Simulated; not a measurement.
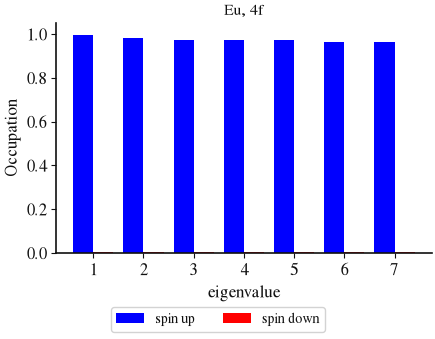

Eigenvalues of the local occupation matrix of the f shell (Löwdin-orthogonalised atomic projectors).

System: EuAl₃Ag₂, space group P6/mmm, 6 atoms in the cell.

```cif
data_structure
_symmetry_space_group_name_H-M 'P6/mmm'
_symmetry_Int_Tables_number 191
_cell_length_a 5.5801
_cell_length_b 5.5801
_cell_length_c 4.4101
_cell_angle_alpha 90.000
_cell_angle_beta 90.000
_cell_angle_gamma 120.000
_cell_volume 118.92
loop_
_atom_site_label
_atom_site_type_symbol
_atom_site_symmetry_multiplicity
_atom_site_Wyckoff_symbol
_atom_site_fract_x
_atom_site_fract_y
_atom_site_fract_z
_atom_site_occupancy
Ag1 Ag 2 c 0.33333 0.66667 0.00000 1
Al1 Al 3 g 0.50000 0.00000 0.50000 1
Eu1 Eu 1 a 0.00000 0.00000 0.00000 1
```

Computed with an electronic-structure code: DFT r2SCAN, scalar-relativistic, plane waves, PAW, spin-polarised, 6×6×4 k mesh, 500 eV cutoff, Gaussian smearing of 0.1 eV.

### What configuration do these occupations show?

Counting eigenvalues over 0.6 as filled, Eu has 7 filled f states (f⁷), 7 up and 0 down; the eigenvalues sum to 6.8.

The run may have settled in a state above the lowest, so this need not be the ground state. The k mesh is coarse for this system. Spin-orbit coupling is left out, which matters for Eu. Open shells can settle in several states, and this one need not be the lowest.

Time and hardware: the r2SCAN single point behind this (6 atoms in its input) needed 9.4 s on 8 threads of Arm Neoverse V2, with a peak memory of 1.1 GiB. Launch command: `dft run input.yaml --threads 8 --pin off --max-ram 14336MiB --backend cpu --events-out ev --progress --plain --runs-dir out`. The host was shared with other jobs. The program was a development build.
